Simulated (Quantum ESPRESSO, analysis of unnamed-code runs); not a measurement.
## MgAl2C2 (P-3m1):H_i (+1), modes by finite differences (Quantum ESPRESSO)

Aim: the highest vibrational modes at H_i in MgAl2C2 (P-3m1), charge +1, from forces under small displacements. Model: a cell of 90 host atoms with 1 H put in.

Program: Quantum ESPRESSO 7.5. Level of theory: Quantum ESPRESSO plane-wave DFT, PBEsol, GBRV 1.5 PBEsol potentials; relaxation and finite-displacement force constants of a defect supercell. Results are calculated unless marked as measured.

**1. The starting structure**

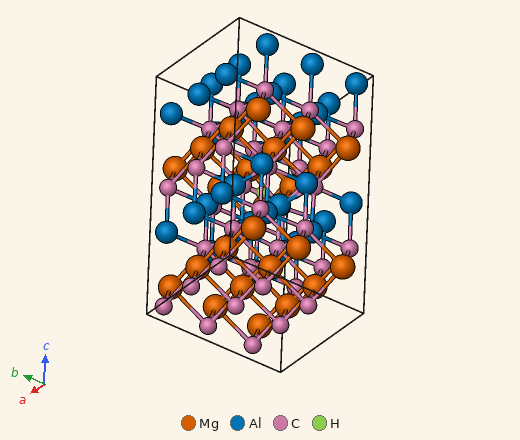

The starting structure, seen from a free direction (magnesium orange, aluminium blue, carbon pink, hydrogen green). Some periodic images of atoms are drawn too.

The cell holds 91 atoms: 18 Mg, 36 Al, 36 C and 1 H. Its edges and angles: a = 10.125 Å, b = 10.125 Å, c = 11.543 Å, α = 90.0°, β = 90.0°, γ = 120.0°. It derives from MgAl2C2. Nearest the centre at fractional (0.500, 0.333, 0.345): H91 at 0.16 Å, C45 at 0.92 Å, Al33 at 1.02 Å, Al42 at 2.14 Å, Mg46 at 2.37 Å, Mg76 at 2.45 Å, C35 at 2.47 Å, Al73 at 2.58 Å. The cell carries charge +1.

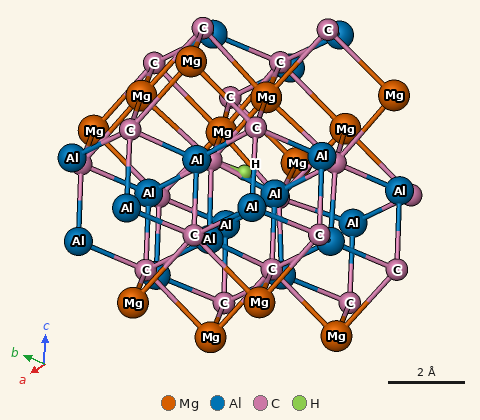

The atoms within 5 Å of the centre.

The host's cell was relaxed beforehand at this level; the supercell's shortest repeat is 10.1 Å, and it is sampled at the zone centre.

**2. Relaxation**

Harmonic modes want a structure without forces; the start is slightly displaced and has no symmetry.

Input file pw.in:

```
&CONTROL
  calculation = 'relax'
  prefix = 'pwscf'
  outdir = './tmp'
  pseudo_dir = './pseudo'
  tprnfor = .true.
  disk_io = 'low'
  nstep = 90
  forc_conv_thr = 0.00047
  etot_conv_thr = 0.0001
/
&SYSTEM
  ibrav = 0
  nat = 91
  ntyp = 4
  ecutwfc = 45
  ecutrho = 360
  nbnd = 224
  occupations = 'smearing'
  smearing = 'fd'
  degauss = 0.00073499
  tot_charge = 1
  nosym = .true.
/
&ELECTRONS
  conv_thr = 9d-08
  electron_maxstep = 100
  mixing_beta = 0.5
/
&IONS
  ion_dynamics = 'bfgs'
/
ATOMIC_SPECIES
Mg    24.3050 mg_pbesol_v1.4.uspp.F.UPF
Al    26.9815 al_pbesol_v1.uspp.F.UPF
C     12.0110 c_pbesol_v1.2.uspp.F.UPF
H      1.0080 h_pbesol_v1.4.uspp.F.UPF
CELL_PARAMETERS angstrom
  10.1246582108    0.0000000000    0.0000000000
  -5.0623291054    8.7682110813    0.0000000000
   0.0000000000    0.0000000000   11.5434656184
ATOMIC_POSITIONS crystal
Mg     0.0002573583    0.0005110715   -0.0003562247
Al     0.2205138751    0.1103332932    0.1736754579
Al     0.1123465847    0.2245149634    0.3243963693
C      0.1106108495    0.2230602085    0.1350905383
C      0.2190236581    0.1031522342    0.3651831593
[... 6 atom lines left out ...]
Al     0.2219313585    0.4462593494    0.1739146996
[... 2 atom lines left out ...]
C      0.2204723921    0.4445746983    0.3671389184
[... 7 atom lines left out ...]
Al     0.1134222371    0.8908480502    0.3233161201
[... 8 atom lines left out ...]
Al     0.5571096964    0.1111018728    0.1757221079
Al     0.4363646341    0.2251875949    0.3140673906
C      0.4411686013    0.2217013471    0.1334573876
C      0.5663712081    0.1303119191    0.3599693566
Mg     0.3325846361    0.0003513897    0.5006406394
[... 2 atom lines left out ...]
C      0.4435947552    0.2204182899    0.6349644307
[... 1 atom line left out ...]
Mg     0.3329601001    0.3323222462   -0.0001541259
Al     0.5359181181    0.4347668068    0.1773214759
Al     0.4322975342    0.5627971295    0.3136912534
C      0.4448423687    0.5541091436    0.1356390357
C      0.5499528426    0.4312989317    0.3734891608
Mg     0.3437315708    0.3327704628    0.4982203161
Al     0.5544845999    0.4427762256    0.6763915833
[... 1 atom line left out ...]
C      0.4424239780    0.5533697200    0.6362602680
[... 3 atom lines left out ...]
Al     0.4417118957    0.8875085983    0.3271853031
[... 1 atom line left out ...]
C      0.5563967567    0.7752903406    0.3651022528
[... 7 atom lines left out ...]
Al     0.7801028944    0.2233863906    0.3255331251
C      0.7757607435    0.2198580546    0.1358606401
[... 6 atom lines left out ...]
Mg     0.6673665592    0.3347698763   -0.0021360102
Al     0.8859846822    0.4448880327    0.1750217162
Al     0.7761217577    0.5558851686    0.3194450337
C      0.7753929367    0.5552704560    0.1333641126
C      0.8868865613    0.4453095247    0.3652934301
Mg     0.6654470613    0.3248712742    0.4957244721
[... 2 atom lines left out ...]
C      0.7795867768    0.5531728773    0.6357805590
[... 5 atom lines left out ...]
C      0.8909049055    0.7778583859    0.3638495651
Mg     0.6662400745    0.6686008353    0.5002048258
[... 4 atom lines left out ...]
H      0.4942802309    0.3220024771    0.3561659636
K_POINTS gamma
```

Run with:

```
OMP_NUM_THREADS=1 mpirun -n 4 pw.x -in pw.in > pw.out
```

The log of the run:

```text
[shortened: banners, details of potentials and solvers, and blank lines are left out]
     gamma-point specific algorithms are used
     one sub-group per band group will be used
     scalapack distributed-memory algorithm (size of sub-group:  2*  2 procs)
     bravais-lattice index     =            0
     lattice parameter (alat)  =      19.1328  a.u.
     unit-cell volume          =    6915.5095 (a.u.)^3
     number of atoms/cell      =           91
     number of atomic types    =            4
     number of electrons       =       432.00
     number of Kohn-Sham states=          224
     kinetic-energy cutoff     =      45.0000  Ry
     charge density cutoff     =     360.0000  Ry
     scf convergence threshold =      9.0E-08
     mixing beta               =       0.5000
     number of iterations used =            8  plain     mixing
     energy convergence thresh.=      1.0E-04
     force convergence thresh. =      4.7E-04
     Exchange-correlation= SLA  PW   PSX  PSC
                           (   1   4  10   8   0   0   0)
     nstep                     =           90
     crystal axes: (cart. coord. in units of alat)
               a(1) = (   1.000000   0.000000   0.000000 )
               a(2) = (  -0.500000   0.866025   0.000000 )
               a(3) = (   0.000000   0.000000   1.140134 )
     PseudoPot. # 1 for Mg read from file:
     mg_pbesol_v1.4.uspp.F.UPF
     Pseudo is Ultrasoft, Zval = 10.0
[...]
PseudoPot. # 2 for Al read from file:
     al_pbesol_v1.uspp.F.UPF
     Pseudo is Ultrasoft + core correction, Zval =  3.0
[...]
PseudoPot. # 3 for C  read from file:
     c_pbesol_v1.2.uspp.F.UPF
     Pseudo is Ultrasoft + core correction, Zval =  4.0
     PseudoPot. # 4 for H  read from file:
     h_pbesol_v1.4.uspp.F.UPF
     Pseudo is Ultrasoft, Zval =  1.0
     atomic species   valence    mass     pseudopotential
     Mg               10.00    24.30500     Mg( 1.00)
     Al                3.00    26.98150     Al( 1.00)
     C                 4.00    12.01100     C ( 1.00)
     H                 1.00     1.00800     H ( 1.00)
     No symmetry found
     site n.     atom                  positions (alat units)
         1        Mg     tau(   1) = (   0.0000018   0.0004426  -0.0004061  )
         2        Al     tau(   2) = (   0.1653472   0.0955514   0.1980133  )
         3        Al     tau(   3) = (   0.0000891   0.1944357   0.3698553  )
         4        C      tau(   4) = (  -0.0009193   0.1931758   0.1540213  )
[...]
number of k points=     1  Fermi-Dirac smearing, width (Ry)=  0.0007
                       cart. coord. in units 2pi/alat
        k(    1) = (   0.0000000   0.0000000   0.0000000), wk =   2.0000000
     Dense  grid:   398874 G-vectors     FFT dimensions: ( 120, 120, 135)
     Smooth grid:   140936 G-vectors     FFT dimensions: (  81,  81,  96)
     starting charge     427.5097, renormalised to     432.0000
     Self-consistent Calculation
     iteration #  1     ecut=    45.00 Ry     beta= 0.50
     total energy              =   -2900.66812802 Ry
     estimated scf accuracy    <      19.18894180 Ry
     iteration #  2     ecut=    45.00 Ry     beta= 0.50
     total energy              =   -2906.07021394 Ry
     estimated scf accuracy    <       1.82319020 Ry
     iteration #  3     ecut=    45.00 Ry     beta= 0.50
     total energy              =   -2906.18379939 Ry
     estimated scf accuracy    <       0.31165518 Ry
[...]
estimated scf accuracy    <       0.00001903 Ry
[... 383 further cycles ...]
     iteration #  6     ecut=    45.00 Ry     beta= 0.50
     total energy              =   -2906.91736417 Ry
     estimated scf accuracy    <          9.3E-09 Ry
     iteration #  7     ecut=    45.00 Ry     beta= 0.50
     total energy              =   -2906.91736417 Ry
     estimated scf accuracy    <          1.4E-09 Ry
     iteration #  8     ecut=    45.00 Ry     beta= 0.50
     End of self-consistent calculation
          k = 0.0000 0.0000 0.0000 ( 17625 PWs)   bands (ev):
   -66.4773 -66.4745 -66.4743 -66.3530 -66.3523 -66.3520 -66.3520 -66.3517
   -66.3505 -66.3491 -66.3482 -66.3479 -66.3311 -66.3305 -66.3302 -66.3250
   -66.3237 -66.3232 -33.4643 -33.4619 -33.4607 -33.4389 -33.4361 -33.4357
   -33.4291 -33.4261 -33.4256 -33.3265 -33.3254 -33.3250 -33.3242 -33.3236
[...]
the Fermi energy is     8.8300 ev
!    total energy              =   -2906.91736417 Ry
     estimated scf accuracy    <          2.0E-10 Ry
     smearing contrib. (-TS)   =       0.00000000 Ry
     internal energy E=F+TS    =   -2906.91736417 Ry
     The total energy is F=E-TS. E is the sum of the following terms:
     one-electron contribution =   -1772.92231794 Ry
     hartree contribution      =    1025.64322759 Ry
     xc contribution           =    -587.45491701 Ry
     ewald contribution        =   -1572.18335682 Ry
     convergence has been achieved in   8 iterations
     Forces acting on atoms (cartesian axes, Ry/au):
     atom    1 type  1   force =     0.00010156   -0.00014279    0.00003893
     atom    2 type  2   force =    -0.00010914   -0.00006698    0.00012555
     atom    3 type  2   force =    -0.00009462    0.00001996   -0.00021213
     atom    4 type  3   force =     0.00005234    0.00005135   -0.00010131
[...]
Total force =     0.002430     Total SCF correction =     0.000040
     Energy error            =      1.5E-05 Ry
     Gradient error          =      5.3E-04 Ry/Bohr
     number of scf cycles    =  46
     number of bfgs steps    =  45
     energy             old  =   -2906.9173490988 Ry
     energy             new  =   -2906.9173641738 Ry
     CASE: energy            _new < energy            _old
     new trust radius        =       0.0025171979 bohr
     new conv_thr            =       0.0000000009 Ry
ATOMIC_POSITIONS (crystal)
Mg              -0.0014236629       -0.0014139407       -0.0023522583
Al               0.2201169619        0.1093849097        0.1731079867
Al               0.1083536875        0.2200147823        0.3210152072
C                0.1097227524        0.2206768575        0.1333002961
[...]
Self-consistent Calculation
     iteration #  1     ecut=    45.00 Ry     beta= 0.50
     total energy              =   -2906.91737187 Ry
     estimated scf accuracy    <       0.00000705 Ry
     iteration #  2     ecut=    45.00 Ry     beta= 0.50
     total energy              =   -2906.91737262 Ry
     estimated scf accuracy    <       0.00000351 Ry
     iteration #  3     ecut=    45.00 Ry     beta= 0.50
     total energy              =   -2906.91737339 Ry
     estimated scf accuracy    <       0.00000095 Ry
[...]
estimated scf accuracy    <       0.00000010 Ry
     iteration #  5     ecut=    45.00 Ry     beta= 0.50
     total energy              =   -2906.91737355 Ry
     estimated scf accuracy    <       0.00000002 Ry
     iteration #  6     ecut=    45.00 Ry     beta= 0.50
     total energy              =   -2906.91737355 Ry
     estimated scf accuracy    <          6.9E-09 Ry
     iteration #  7     ecut=    45.00 Ry     beta= 0.50
     End of self-consistent calculation
          k = 0.0000 0.0000 0.0000 ( 17625 PWs)   bands (ev):
   -66.4763 -66.4743 -66.4738 -66.3534 -66.3525 -66.3523 -66.3513 -66.3504
   -66.3502 -66.3495 -66.3486 -66.3482 -66.3307 -66.3301 -66.3299 -66.3243
   -66.3238 -66.3235 -33.4634 -33.4615 -33.4603 -33.4379 -33.4359 -33.4353
   -33.4281 -33.4259 -33.4253 -33.3269 -33.3257 -33.3252 -33.3236 -33.3235
[...]
the Fermi energy is     8.8299 ev
!    total energy              =   -2906.91737355 Ry
     estimated scf accuracy    <          6.0E-10 Ry
     smearing contrib. (-TS)   =       0.00000000 Ry
     internal energy E=F+TS    =   -2906.91737355 Ry
     The total energy is F=E-TS. E is the sum of the following terms:
     one-electron contribution =   -1772.93987467 Ry
     hartree contribution      =    1025.65281245 Ry
     xc contribution           =    -587.45420914 Ry
     ewald contribution        =   -1572.17610219 Ry
     convergence has been achieved in   7 iterations
     Forces acting on atoms (cartesian axes, Ry/au):
     atom    1 type  1   force =     0.00005455   -0.00011832    0.00005735
     atom    2 type  2   force =    -0.00019342   -0.00005352    0.00016551
     atom    3 type  2   force =    -0.00009199   -0.00005276   -0.00015231
     atom    4 type  3   force =     0.00008024    0.00011783   -0.00021222
[...]
Total force =     0.002063     Total SCF correction =     0.000068
     Energy error            =      9.4E-06 Ry
     Gradient error          =      3.5E-04 Ry/Bohr
     bfgs converged in  47 scf cycles and  46 bfgs steps
     (criteria: energy <  1.0E-04 Ry, force <  4.7E-04 Ry/Bohr)
     End of BFGS Geometry Optimization
     Final energy             =   -2906.9173735525 Ry
Begin final coordinates
ATOMIC_POSITIONS (crystal)
Mg              -0.0014236629       -0.0014139407       -0.0023522583
Al               0.2201169619        0.1093849097        0.1731079867
Al               0.1083536875        0.2200147823        0.3210152072
C                0.1097227524        0.2206768575        0.1333002961
[...]
End final coordinates
   JOB DONE.
```

It took 44 min on 4 MPI ranks of Arm Neoverse V2, shared host; peak memory 2.3 GiB; 2.9 h of CPU time.

Relaxation path (22 of 47):

| step | energy less that of the first step (eV) |
| --- | --- |
| 0 | 0.0000 |
| 2 | -6.5075 |
| 4 | -7.9610 |
| 7 | -8.3519 |
| 9 | -8.5904 |
| 11 | -8.8120 |
| 13 | -8.9911 |
| 15 | -9.0948 |
| 18 | -9.1407 |
| 20 | -9.1608 |
| 22 | -9.1772 |
| 24 | -9.1921 |
| 26 | -9.2034 |
| 28 | -9.2143 |
| 31 | -9.2307 |
| 33 | -9.2375 |
| 35 | -9.2419 |
| 37 | -9.2457 |
| 39 | -9.2484 |
| 42 | -9.2510 |
| 44 | -9.2516 |
| 46 | -9.2520 |

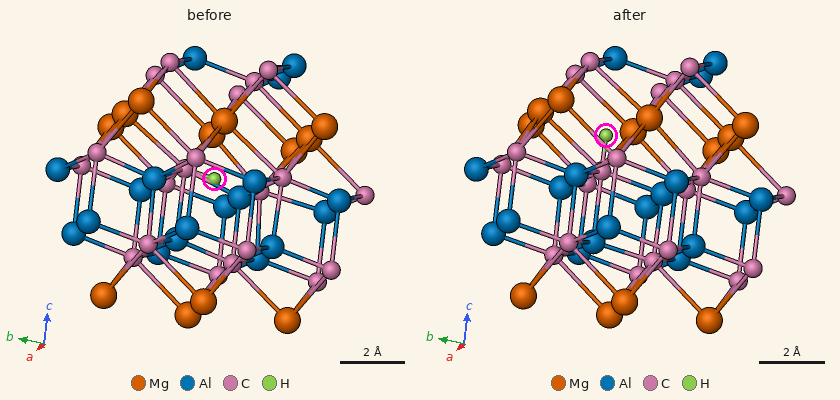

Before and after: the atoms that start within 5 Å of the centre. H91, which moves most, is ringed if it is among them.

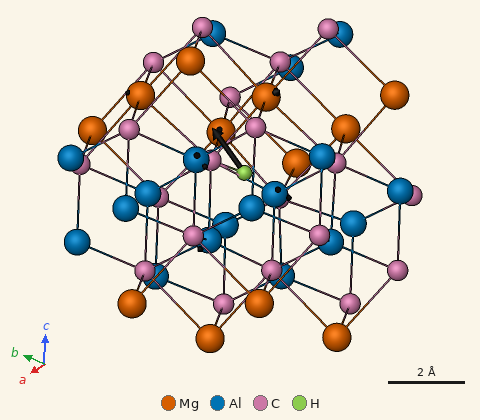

Displacements in the relaxation near the centre, scaled; the longest in the cell stands for 1.60 Å.

The atoms that moved most (Å):

| atom | dx | dy | dz | length |
| --- | --- | --- | --- | --- |
| H91 | -0.011 | 1.059 | 1.197 | 1.598 |
| Mg46 | -0.270 | -0.098 | 0.037 | 0.289 |
| Al42 | 0.144 | 0.073 | -0.111 | 0.196 |
| C35 | -0.009 | -0.176 | 0.030 | 0.179 |
| Al43 | 0.122 | -0.057 | 0.100 | 0.168 |
| C45 | -0.014 | 0.104 | -0.131 | 0.168 |
| Al33 | 0.091 | -0.075 | 0.096 | 0.152 |
| Mg86 | 0.009 | 0.147 | 0.012 | 0.148 |

From the first step to the last the energy fell by 9.252 eV, and the largest move was 1.60 Å (H91).

**3. Displaced atoms**

Forces at +u and −u give one row of force constants by a central difference; the threshold is tighter, since small differences of forces are read.

5 atoms, the light atom and those nearest to it (C45, Mg46, Mg76, Mg86 and H91) are moved by ±0.015 Å along x, y and z, one at a time: 30 runs. The first:

Input file pw.in:

```
&CONTROL
  calculation = 'scf'
  prefix = 'pwscf'
  outdir = './tmp'
  pseudo_dir = './pseudo'
  tprnfor = .true.
  disk_io = 'low'
/
&SYSTEM
  ibrav = 0
  nat = 91
  ntyp = 4
  ecutwfc = 45
  ecutrho = 360
  nbnd = 224
  occupations = 'smearing'
  smearing = 'fd'
  degauss = 0.00073499
  tot_charge = 1
  nosym = .true.
/
&ELECTRONS
  conv_thr = 2d-09
  electron_maxstep = 100
  mixing_beta = 0.5
  startingpot = 'file'
  startingwfc = 'file'
/
ATOMIC_SPECIES
Mg    24.3050 mg_pbesol_v1.4.uspp.F.UPF
Al    26.9815 al_pbesol_v1.uspp.F.UPF
C     12.0110 c_pbesol_v1.2.uspp.F.UPF
H      1.0080 h_pbesol_v1.4.uspp.F.UPF
CELL_PARAMETERS angstrom
  10.1246582108    0.0000000000    0.0000000000
  -5.0623291054    8.7682110813    0.0000000000
   0.0000000000    0.0000000000   11.5434656184
ATOMIC_POSITIONS crystal
Mg    -0.0014236629   -0.0014139407   -0.0023522583
Al     0.2201169619    0.1093849097    0.1731079867
[... 30 atom lines left out ...]
Al     0.4411112534    0.2166569791    0.3223675810
[... 8 atom lines left out ...]
Al     0.5543308945    0.4431385999    0.1676881828
[... 2 atom lines left out ...]
C      0.5559471321    0.4431403851    0.3621623863
Mg     0.3115462175    0.3216457132    0.5014567637
[... 29 atom lines left out ...]
Mg     0.6754253557    0.3217855147    0.5013793917
[... 14 atom lines left out ...]
H      0.5536350760    0.4428095198    0.4598591573
K_POINTS gamma
```

The log of the run:

```text
[shortened: banners, details of potentials and solvers, and blank lines are left out]
[banner, memory and clock lines left out]
     gamma-point specific algorithms are used
     one sub-group per band group will be used
     bravais-lattice index     =            0
     lattice parameter (alat)  =      19.1328  a.u.
     unit-cell volume          =    6915.5095 (a.u.)^3
     number of atoms/cell      =           91
     number of atomic types    =            4
     number of electrons       =       432.00
     number of Kohn-Sham states=          224
     kinetic-energy cutoff     =      45.0000  Ry
     charge density cutoff     =     360.0000  Ry
     scf convergence threshold =      2.0E-09
     mixing beta               =       0.5000
     number of iterations used =            8  plain     mixing
     Exchange-correlation= SLA  PW   PSX  PSC
                           (   1   4  10   8   0   0   0)
     crystal axes: (cart. coord. in units of alat)
[...]
The initial density is read from file :
     ./tmp/pwscf.save/charge-density
     Self-consistent Calculation
     iteration #  1     ecut=    45.00 Ry     beta= 0.50
     total energy              =   -2906.91471489 Ry
     estimated scf accuracy    <       0.00884055 Ry
     iteration #  2     ecut=    45.00 Ry     beta= 0.50
[...]
total energy              =   -2906.91725776 Ry
     estimated scf accuracy    <          4.4E-09 Ry
     iteration # 11     ecut=    45.00 Ry     beta= 0.50
[...]
k = 0.0000 0.0000 0.0000 ( 17625 PWs)   bands (ev):
   -66.4820 -66.4763 -66.4659 -66.3532 -66.3527 -66.3523 -66.3511 -66.3506
[...]
the Fermi energy is     8.8300 ev
!    total energy              =   -2906.91725776 Ry
     estimated scf accuracy    <          1.4E-10 Ry
[...]
convergence has been achieved in  11 iterations
     Forces acting on atoms (cartesian axes, Ry/au):
     atom    1 type  1   force =     0.00005946   -0.00014365    0.00003370
[...]
Total force =     0.009492     Total SCF correction =     0.000038
```

Run time: 67 s. Hardware: 4 MPI ranks; peak memory 2.1 GiB.

Force on H91 when it is itself moved (eV/Å):

| move | Fx | Fy | Fz |
| --- | --- | --- | --- |
| −x | 0.0310 | 0.0026 | -0.0076 |
| +x | -0.0218 | 0.0018 | -0.0031 |
| −y | 0.0049 | 0.0272 | -0.0063 |
| +y | 0.0042 | -0.0253 | -0.0044 |
| −z | 0.0021 | 0.0005 | 0.4035 |
| +z | 0.0066 | 0.0025 | -0.3709 |

The 30 runs took 35 min together.

**4. The modes**

The force constants among the moved atoms are symmetrised, corrected on the diagonal by the sum over all atoms, weighted by the masses and diagonalised.

Frequencies (cm⁻¹): 209, 210, 220, 235, 235, 275, 276, 276, 301, 413, 553, 554, 701, 711, 2741.

The highest, neighbours within 1.3 cm⁻¹ together:

| mode (cm⁻¹) | modes | mostly on | share |
| --- | --- | --- | --- |
| 2741 | 1 | H91 | 0.93 |
| 711 | 1 | H91 | 0.95 |
| 701 | 1 | H91 | 0.94 |
| 554 | 1 | C45 | 0.99 |
| 553 | 1 | C45 | 0.98 |
| 413 | 1 | C45 | 0.84 |
| 301 | 1 | 3 Mg atoms | 0.93 |
| 276 | 3 | 3 Mg atoms | 0.99 |

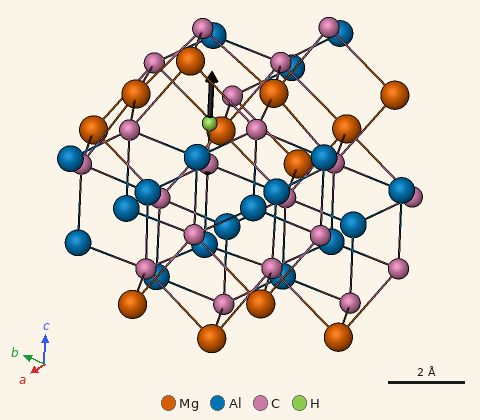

Displacements in the mode at 2741 cm⁻¹; arrows are exaggerated.

With one mass changed (modes that lie mostly on that atom and can be followed):

| atom | new mass (u) | mode (cm⁻¹) | with the new mass (cm⁻¹) | old over new |
| --- | --- | --- | --- | --- |
| H91 | 2.014 | 2740 | 2011 | 1.363 |
| H91 | 2.014 | 711 | 517 | 1.374 |
| H91 | 2.014 | 701 | 511 | 1.372 |

**5. Results**

* atoms displaced: 5
* highest modes: 2741, 711, 701, 554 cm⁻¹
* highest mode lies on: H91, share 0.93

The highest mode lies at 2741 cm⁻¹, with a share of 0.93 on H91. In the relaxed cell the nearest neighbours of H91 are C45 at 1.13 Å, Mg46 at 2.18 Å and Mg86 at 2.18 Å. A mass of 2.01 u on H91 moves the 2740 cm⁻¹ mode to 2011 cm⁻¹, a ratio of 1.363 against 1.414 for the atom alone on a fixed wall. The host's spectrum isn't part of this session; modes inside it are discrete here only because the other atoms are held. The runs told in this session's steps took 78 min of wall time together, on 4 MPI ranks. Limits: harmonic modes at zero temperature, one cell at the zone centre, and PBEsol's own bond lengths, which move frequencies by a few per cent; hydrogen in a bridge or a short hydrogen bond is strongly anharmonic, and modes on the outer displaced atoms depend on the cut.

[Logs are printed without paths, hosts, clocks, repeated set-up lines and the standing remarks that a program may print on its own settings, such as how far it seeks lower states.]

[Hosts, paths, dates, database ids (printed as entryN), source tags and the programs' standing remarks are cut or masked in the printed files.]
